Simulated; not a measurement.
**Cu(hfac)(C2Me2) (C₉H₇CuF₆O₂): one molecule under many settings**

How do the results and run time of Cu(hfac)(C2Me2) (C₉H₇CuF₆O₂) respond when the settings are drawn wide?

Program: an electronic-structure code, Gaussian basis. Level of theory: the settings change from run to run. These are calculated values, not measurements.

## Step 1: The molecule

The structure was relaxed beforehand with PBE-D4/def2-SVP.

25 atoms, charge 0, spin multiplicity 1.

Atoms are counted from 1 here; the program's logs count them from 0.

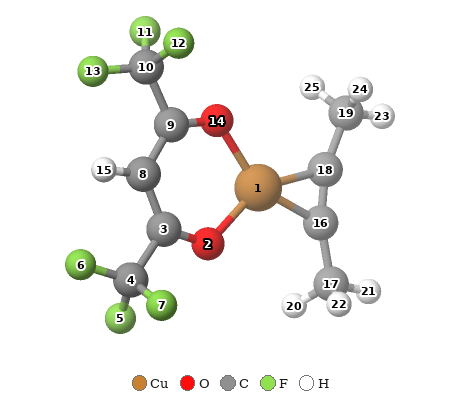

The geometry (copper orange, oxygen red, carbon grey, fluorine green, hydrogen white); atoms are numbered from 1 in the order of the file.

Coordinates:

```xyz
25

Cu   -0.47044   -0.69744    0.00454
O     1.30257   -0.30303   -0.73156
C     1.82691    0.84764   -0.62367
C     3.21843    0.94832   -1.28681
F     4.01841   -0.04266   -0.84725
F     3.83500    2.12453   -1.03542
F     3.09582    0.82349   -2.62627
C     1.29270    2.00119   -0.01353
C     0.00815    2.04285    0.56768
C    -0.49198    3.39220    1.13036
F    -1.04439    3.22025    2.34571
F    -1.43598    3.90481    0.30987
F     0.49595    4.30760    1.24564
O    -0.84262    1.10699    0.67126
H     1.89846    2.91350   -0.00381
C    -0.97664   -2.58544   -0.22933
C    -0.17079   -3.63212   -0.87661
C    -1.91497   -1.98706    0.37457
C    -3.19009   -1.71946    1.05802
H     0.81721   -3.73787   -0.38494
H    -0.69196   -4.61103   -0.83250
H     0.02374   -3.38660   -1.94020
H    -3.75990   -2.66054    1.20514
H    -3.81862   -1.01980    0.47046
H    -3.02497   -1.25032    2.04864
```

## Step 2: revPBE/def2-mTZVPP

Set apart from the defaults: multiplicity 3, density fitting with def2-universal-jkfit, a grid of angular degree 23.

Contents of in.yaml:

```yaml
crystal:
  periodic: [false, false, false]
  atoms:
    - {symbol: Cu, position_ang: [-0.470442, -0.697444, 0.004538]}
    - {symbol: O, position_ang: [1.302572, -0.303035, -0.731558]}
    - {symbol: C, position_ang: [1.826913, 0.847640, -0.623675]}
    - {symbol: C, position_ang: [3.218432, 0.948320, -1.286810]}
    - {symbol: F, position_ang: [4.018407, -0.042659, -0.847252]}
    - {symbol: F, position_ang: [3.834999, 2.124525, -1.035421]}
    - {symbol: F, position_ang: [3.095823, 0.823495, -2.626269]}
    - {symbol: C, position_ang: [1.292696, 2.001192, -0.013526]}
    - {symbol: C, position_ang: [0.008151, 2.042846, 0.567678]}
    - {symbol: C, position_ang: [-0.491980, 3.392202, 1.130363]}
    - {symbol: F, position_ang: [-1.044395, 3.220254, 2.345714]}
    - {symbol: F, position_ang: [-1.435976, 3.904810, 0.309873]}
    - {symbol: F, position_ang: [0.495955, 4.307601, 1.245639]}
    - {symbol: O, position_ang: [-0.842620, 1.106985, 0.671263]}
    - {symbol: H, position_ang: [1.898458, 2.913496, -0.003815]}
    - {symbol: C, position_ang: [-0.976644, -2.585437, -0.229333]}
    - {symbol: C, position_ang: [-0.170792, -3.632119, -0.876614]}
    - {symbol: C, position_ang: [-1.914966, -1.987058, 0.374573]}
    - {symbol: C, position_ang: [-3.190088, -1.719459, 1.058019]}
    - {symbol: H, position_ang: [0.817212, -3.737872, -0.384943]}
    - {symbol: H, position_ang: [-0.691956, -4.611026, -0.832496]}
    - {symbol: H, position_ang: [0.023737, -3.386599, -1.940201]}
    - {symbol: H, position_ang: [-3.759896, -2.660537, 1.205138]}
    - {symbol: H, position_ang: [-3.818623, -1.019802, 0.470464]}
    - {symbol: H, position_ang: [-3.024975, -1.250320, 2.048641]}
basis:
  gaussian: {orbitals: def2-mTZVPP, fitting: {mean_field: def2-universal-jkfit}, final_grid: {core_spheres: 8, valence_spheres: 7, degree: 23}}
magnetization: {spin_polarized: true, initial_magnetization: 2}
hamiltonian: {xc: {name: revPBE}}
output: {forces: true}
```

Launch:

```
$ dft run in.yaml --threads 2 --pin off --events-out ev --progress --plain --max-ram 31744MiB --backend cuda --devices 0, --max-vram 18GiB
```

What it wrote:

```text
Functional definition: revPBE
  name "revPBE"
  cite "Zhang & Yang, Phys. Rev. Lett. 80, 890 (1998) doi:10.1103/PhysRevLett.80.890"
  cite "Perdew, Burke & Ernzerhof, Phys. Rev. Lett. 77, 3865 (1996) doi:10.1103/PhysRevLett.77.3865"
  parameter kappa = 1.245
  parameter beta = 0.06672455060314922
  exchange = pbe_x(kappa = kappa, mu = beta*pi^2/3)
  correlation = pbe_c(beta = beta)
1681 factors; integrals over basis functions are off by at most 1.6e0 eV
mean field evaluation 1: about -74441.2811 eV, gradient 1.1e2 eV
mean field evaluation 2: about -74243.7164 eV, gradient 2.8e2 eV
mean field evaluation 4: about -74343.7008 eV, gradient 1.4e2 eV
mean field evaluation 8: about -74480.2401 eV, gradient 9.5e0 eV
mean field evaluation 16: about -74480.6817 eV, gradient 2.8e-1 eV
mean field evaluation 32: about -74480.6819 eV, gradient 1.4e-5 eV
mean field evaluation 64: about -74479.8377 eV, gradient 3.0e0 eV
mean field -74480.68193925 eV, -2737.1145764481 hartree, gradient 3.9e-6 eV, S^2 2.003611; 6 other end points of the search recorded, 0 dependent functions left out
the calculation of the forces begins
reference -74480.68201152 eV, -2737.1145791038 hartree; 81, 79 occupied and 350, 352 virtual orbitals, 1681 factors
Total energy: -74480.68201152 eV, -2737.1145791038 hartree
Atom 0 at    -0.470442    -0.697444     0.004538 Å, force    -0.008424    -0.013398     0.024186 eV/Å
Atom 1 at     1.302572    -0.303035    -0.731558 Å, force    -1.287649    -1.969674    -0.054472 eV/Å
Atom 2 at     1.826913     0.847640    -0.623675 Å, force     2.339361     1.661924    -0.456159 eV/Å
Atom 3 at     3.218432     0.948320    -1.286810 Å, force    -1.394001     0.022173     0.795102 eV/Å
Atom 4 at     4.018407    -0.042659    -0.847252 Å, force     0.711719    -0.637306     0.090415 eV/Å
Atom 5 at     3.834999     2.124525    -1.035421 Å, force     0.434966     0.640381     0.062565 eV/Å
Atom 6 at     3.095823     0.823495    -2.626269 Å, force     0.218885    -0.137935    -1.008107 eV/Å
Atom 7 at     1.292696     2.001192    -0.013526 Å, force    -0.001392     0.071733    -0.046023 eV/Å
Atom 8 at     0.008151     2.042846     0.567678 Å, force     0.695855     2.731989     0.677204 eV/Å
Atom 9 at    -0.491980     3.392202     1.130363 Å, force     0.671065    -1.362973    -0.515952 eV/Å
Atom 10 at    -1.044395     3.220254     2.345714 Å, force    -0.478532     0.107108     0.783011 eV/Å
Atom 11 at    -1.435976     3.904810     0.309873 Å, force    -0.789690     0.601310    -0.386979 eV/Å
Atom 12 at     0.495955     4.307601     1.245639 Å, force     0.482744     0.619710     0.084620 eV/Å
Atom 13 at    -0.842620     1.106985     0.671263 Å, force    -1.345010    -1.953110    -0.042060 eV/Å
Atom 14 at     1.898458     2.913496    -0.003815 Å, force    -0.134284    -0.189618    -0.009001 eV/Å
Atom 15 at    -0.976644    -2.585437    -0.229333 Å, force    -0.277775     0.110829     0.160906 eV/Å
Atom 16 at    -0.170792    -3.632119    -0.876614 Å, force     0.242333    -0.309129    -0.194395 eV/Å
Atom 17 at    -1.914966    -1.987058     0.374573 Å, force     0.218928    -0.202884    -0.163884 eV/Å
Atom 18 at    -3.190088    -1.719459     1.058019 Å, force    -0.375166     0.085835     0.202576 eV/Å
Atom 19 at     0.817212    -3.737872    -0.384943 Å, force    -0.227700     0.027576    -0.093086 eV/Å
Atom 20 at    -0.691956    -4.611026    -0.832496 Å, force     0.088553     0.216978     0.003011 eV/Å
Atom 21 at     0.023737    -3.386599    -1.940201 Å, force    -0.061661    -0.036519     0.238458 eV/Å
Atom 22 at    -3.759896    -2.660537     1.205138 Å, force     0.139190     0.184991    -0.043478 eV/Å
Atom 23 at    -3.818623    -1.019802     0.470464 Å, force     0.160444    -0.155887     0.108391 eV/Å
Atom 24 at    -3.024975    -1.250320     2.048641 Å, force    -0.022759    -0.114105    -0.216847 eV/Å
Dipole moment:    -0.714306    -1.165334     0.067579 e Å
```

Run time: 11 s. Hardware: 1 × H100 (card shared with other runs) with 2 threads of AMD EPYC 7R13, shared host; peak host memory 1.1 GiB.

Largest force 2.906 eV/Å, dipole 6.57 D, ⟨S²⟩ 2.004.

## Step 3: HSE06/cc-pVDZ

This run has D3(BJ) with three-body dispersion.

in.yaml, as its differences from that of step 2:

```diff
@@ -29,5 +29,5 @@
 basis:
-  gaussian: {orbitals: def2-mTZVPP, fitting: {mean_field: def2-universal-jkfit}, final_grid: {core_spheres: 8, valence_spheres: 7, degree: 23}}
-magnetization: {spin_polarized: true, initial_magnetization: 2}
-hamiltonian: {xc: {name: revPBE}}
+  gaussian: {orbitals: cc-pVDZ}
+hamiltonian: {xc: {name: HSE06}, dispersion: d3bjatm}
+scf: {omitted_lower_state_checks: [starts]}
 output: {forces: true}
```

Same command.

What it wrote:

```text
Functional definition: HSE06
  name "HSE06"
  cite "Heyd, Scuseria & Ernzerhof, J. Chem. Phys. 118, 8207 (2003) doi:10.1063/1.1564060"
  cite "Krukau, Vydrov, Izmaylov & Scuseria, J. Chem. Phys. 125, 224106 (2006) doi:10.1063/1.2404663"
  cite "Heyd & Scuseria, J. Chem. Phys. 120, 7274 (2004) doi:10.1063/1.1668634"
  cite "Ernzerhof & Perdew, J. Chem. Phys. 109, 3313 (1998) doi:10.1063/1.476928"
  cite "Perdew, Burke & Ernzerhof, Phys. Rev. Lett. 77, 3865 (1996) doi:10.1103/PhysRevLett.77.3865"
  parent pbe
  parameter a = 0.25
  parameter omega = 0.11/bohr
  # The whole range is PBE's own exchange, as in plane waves. The composition of these papers is wPBEh.
  exchange = pbe_x - a*pbe_x_sr(omega) + a*exact_x_sr(omega)
  correlation = pbe_c
these checks for a lower state are left out or cut short: starts
2977 factors; integrals over basis functions are off by at most 1.2e-3 eV
193 factors; integrals over basis functions are off by at most 4.1e-7 eV
mean field evaluation 1: about -74432.8853 eV, gradient 8.9e1 eV
mean field evaluation 2: about -74390.7754 eV, gradient 2.2e2 eV
mean field evaluation 4: about -74446.9602 eV, gradient 1.3e1 eV
mean field evaluation 8: about -74447.1961 eV, gradient 9.2e-1 eV
mean field evaluation 16: about -74448.0367 eV, gradient 3.8e-3 eV
mean field -74448.03671307 eV, -2735.9148865136 hartree, gradient 3.0e-5 eV, S^2 0.000000; 0 other end points of the search recorded, 0 dependent functions left out
the calculation of the forces begins
reference -74448.03677129 eV, -2735.9148886531 hartree; 80, 80 occupied and 236, 236 virtual orbitals, 2977 factors
Total energy: -74448.53726594 eV, -2735.9332814923 hartree
Atom 0 at    -0.470442    -0.697444     0.004538 Å, force    -0.116816    -0.184817     0.010509 eV/Å
Atom 1 at     1.302572    -0.303035    -0.731558 Å, force     0.392782     0.766730     0.054106 eV/Å
Atom 2 at     1.826913     0.847640    -0.623675 Å, force    -0.321549    -0.280598     0.037231 eV/Å
Atom 3 at     3.218432     0.948320    -1.286810 Å, force     0.113901    -0.023631    -0.061519 eV/Å
Atom 4 at     4.018407    -0.042659    -0.847252 Å, force    -0.325978     0.479285    -0.233341 eV/Å
Atom 5 at     3.834999     2.124525    -1.035421 Å, force    -0.254031    -0.554440    -0.144921 eV/Å
Atom 6 at     3.095823     0.823495    -2.626269 Å, force     0.110699     0.062431     0.620296 eV/Å
Atom 7 at     1.292696     2.001192    -0.013526 Å, force    -0.017865    -0.029893     0.004081 eV/Å
Atom 8 at     0.008151     2.042846     0.567678 Å, force    -0.159212    -0.389521    -0.092155 eV/Å
Atom 9 at    -0.491980     3.392202     1.130363 Å, force    -0.064983     0.094802     0.054337 eV/Å
Atom 10 at    -1.044395     3.220254     2.345714 Å, force     0.248600     0.136388    -0.557553 eV/Å
Atom 11 at    -1.435976     3.904810     0.309873 Å, force     0.432459    -0.199640     0.417376 eV/Å
Atom 12 at     0.495955     4.307601     1.245639 Å, force    -0.487228    -0.390078    -0.045922 eV/Å
Atom 13 at    -0.842620     1.106985     0.671263 Å, force     0.556495     0.662883    -0.045160 eV/Å
Atom 14 at     1.898458     2.913496    -0.003815 Å, force    -0.176790    -0.261519    -0.006370 eV/Å
Atom 15 at    -0.976644    -2.585437    -0.229333 Å, force    -0.851980     0.486138     0.535920 eV/Å
Atom 16 at    -0.170792    -3.632119    -0.876614 Å, force     0.189626    -0.116726    -0.122369 eV/Å
Atom 17 at    -1.914966    -1.987058     0.374573 Å, force     0.802046    -0.570896    -0.535055 eV/Å
Atom 18 at    -3.190088    -1.719459     1.058019 Å, force    -0.189385     0.123124     0.117408 eV/Å
Atom 19 at     0.817212    -3.737872    -0.384943 Å, force    -0.274196     0.042342    -0.103540 eV/Å
Atom 20 at    -0.691956    -4.611026    -0.832496 Å, force     0.107320     0.280982     0.008564 eV/Å
Atom 21 at     0.023737    -3.386599    -1.940201 Å, force    -0.078053    -0.040962     0.282299 eV/Å
Atom 22 at    -3.759896    -2.660537     1.205138 Å, force     0.185588     0.231546    -0.058685 eV/Å
Atom 23 at    -3.818623    -1.019802     0.470464 Å, force     0.191266    -0.188115     0.127068 eV/Å
Atom 24 at    -3.024975    -1.250320     2.048641 Å, force    -0.012716    -0.135816    -0.262605 eV/Å
Dipole moment:    -0.486287    -0.805373     0.058730 e Å
Checks for a lower state left out: starts
```

It took 4.6 s on 1 × H100 (card shared with other runs) with 2 threads of AMD EPYC 7R13, shared host; peak host memory 1.1 GiB.

Largest force 1.120 eV/Å, dipole 4.53 D.

## Step 4: r2SCANh/def2-TZVPP

This run has unrestricted orbitals, density fitting with def2-universal-jkfit, a point charge of 1.00 e beside it, D3(BJ) with three-body dispersion.

in.yaml, as its differences from that of step 3:

```diff
@@ -29,5 +29,5 @@
 basis:
-  gaussian: {orbitals: cc-pVDZ}
-hamiltonian: {xc: {name: HSE06}, dispersion: d3bjatm}
-scf: {omitted_lower_state_checks: [starts]}
+  gaussian: {orbitals: def2-TZVPP, fitting: {mean_field: def2-universal-jkfit}, point_charges: [{charge: 1.00, position_ang: [6.733, 0.631, 0.620]}]}
+magnetization: {spin_polarized: true, initial_magnetization: 0}
+hamiltonian: {xc: {name: r2SCANh}, dispersion: d3bjatm}
 output: {forces: true}
```

The command is unchanged.

What it wrote:

```text
Functional definition: r2SCANh
  name "r2SCANh"
  cite "Bursch, Neugebauer, Ehlert & Grimme, J. Chem. Phys. 156, 134105 (2022) doi:10.1063/5.0086040"
  cite "Furness, Kaplan, Ning, Perdew & Sun, J. Phys. Chem. Lett. 11, 8208 (2020) doi:10.1021/acs.jpclett.0c02405"
  cite "Furness, Kaplan, Ning, Perdew & Sun, J. Phys. Chem. Lett. 11, 9248 (2020) doi:10.1021/acs.jpclett.0c03077"
  parent r2scan
  parameter a = 0.1
  parameter k0 = 0.174
  parameter k1 = 0.065
  parameter a1 = 4.9479
  exchange = (1 - a)*r2scan_x(k0 = k0, k1 = k1, a1 = a1) + a*exact_x
  correlation = r2scan_c
1681 factors; integrals over basis functions are off by at most 1.6e0 eV
mean field evaluation 1: about -74462.9018 eV, gradient 7.0e1 eV
mean field evaluation 2: about -74448.1855 eV, gradient 1.0e2 eV
mean field evaluation 4: about -74480.1418 eV, gradient 1.8e1 eV
mean field evaluation 8: about -74480.7402 eV, gradient 3.6e-1 eV
mean field evaluation 16: about -74480.7506 eV, gradient 8.2e-4 eV
mean field -74480.75056617 eV, -2737.1170984406 hartree, gradient 4.0e-5 eV, S^2 0.000000; 0 other end points of the search recorded, 0 dependent functions left out
the calculation of the forces begins
reference -74480.75058622 eV, -2737.1170991778 hartree; 80, 80 occupied and 609, 609 virtual orbitals, 1681 factors
Total energy: -74480.98224965 eV, -2737.1256126518 hartree
Atom 0 at    -0.470442    -0.697444     0.004538 Å, force    -0.195027    -0.179196     0.020059 eV/Å
Atom 1 at     1.302572    -0.303035    -0.731558 Å, force     0.610059     1.020977     0.076899 eV/Å
Atom 2 at     1.826913     0.847640    -0.623675 Å, force    -0.809930    -0.255234     0.345727 eV/Å
Atom 3 at     3.218432     0.948320    -1.286810 Å, force    -1.178015     0.351260    -0.790348 eV/Å
Atom 4 at     4.018407    -0.042659    -0.847252 Å, force     0.448162     0.145460     0.035334 eV/Å
Atom 5 at     3.834999     2.124525    -1.035421 Å, force     0.187879    -0.568121    -0.053556 eV/Å
Atom 6 at     3.095823     0.823495    -2.626269 Å, force     0.385849     0.047659     1.024208 eV/Å
Atom 7 at     1.292696     2.001192    -0.013526 Å, force     0.462041    -0.116731    -0.198092 eV/Å
Atom 8 at     0.008151     2.042846     0.567678 Å, force    -0.645712    -0.802069    -0.001606 eV/Å
Atom 9 at    -0.491980     3.392202     1.130363 Å, force    -0.359812     0.359583     0.175353 eV/Å
Atom 10 at    -1.044395     3.220254     2.345714 Å, force     0.372086     0.127811    -0.721863 eV/Å
Atom 11 at    -1.435976     3.904810     0.309873 Å, force     0.603476    -0.310179     0.497926 eV/Å
Atom 12 at     0.495955     4.307601     1.245639 Å, force    -0.501756    -0.467392    -0.045292 eV/Å
Atom 13 at    -0.842620     1.106985     0.671263 Å, force     1.116676     0.941217    -0.205091 eV/Å
Atom 14 at     1.898458     2.913496    -0.003815 Å, force    -0.433904    -0.511493    -0.023636 eV/Å
Atom 15 at    -0.976644    -2.585437    -0.229333 Å, force    -1.280698     0.815230     0.840892 eV/Å
Atom 16 at    -0.170792    -3.632119    -0.876614 Å, force     0.302907    -0.240432    -0.229501 eV/Å
Atom 17 at    -1.914966    -1.987058     0.374573 Å, force     1.243705    -0.883634    -0.815936 eV/Å
Atom 18 at    -3.190088    -1.719459     1.058019 Å, force    -0.362666     0.205680     0.209023 eV/Å
Atom 19 at     0.817212    -3.737872    -0.384943 Å, force    -0.573566     0.054912    -0.235868 eV/Å
Atom 20 at    -0.691956    -4.611026    -0.832496 Å, force     0.259690     0.580802    -0.001258 eV/Å
Atom 21 at     0.023737    -3.386599    -1.940201 Å, force    -0.154491    -0.124226     0.591626 eV/Å
Atom 22 at    -3.759896    -2.660537     1.205138 Å, force     0.376353     0.505852    -0.114535 eV/Å
Atom 23 at    -3.818623    -1.019802     0.470464 Å, force     0.380549    -0.406604     0.298267 eV/Å
Atom 24 at    -3.024975    -1.250320     2.048641 Å, force    -0.062196    -0.283985    -0.558329 eV/Å
Dipole moment:    -1.025628    -0.860716     0.056846 e Å
```

Wall time 8.5 s (1 × H100 (card shared with other runs) with 2 threads of AMD EPYC 7R13, shared host); peak host memory 1.4 GiB.

Largest force 1.735 eV/Å, dipole 6.44 D, ⟨S²⟩ 0.000.

[end of part 1 of 2]
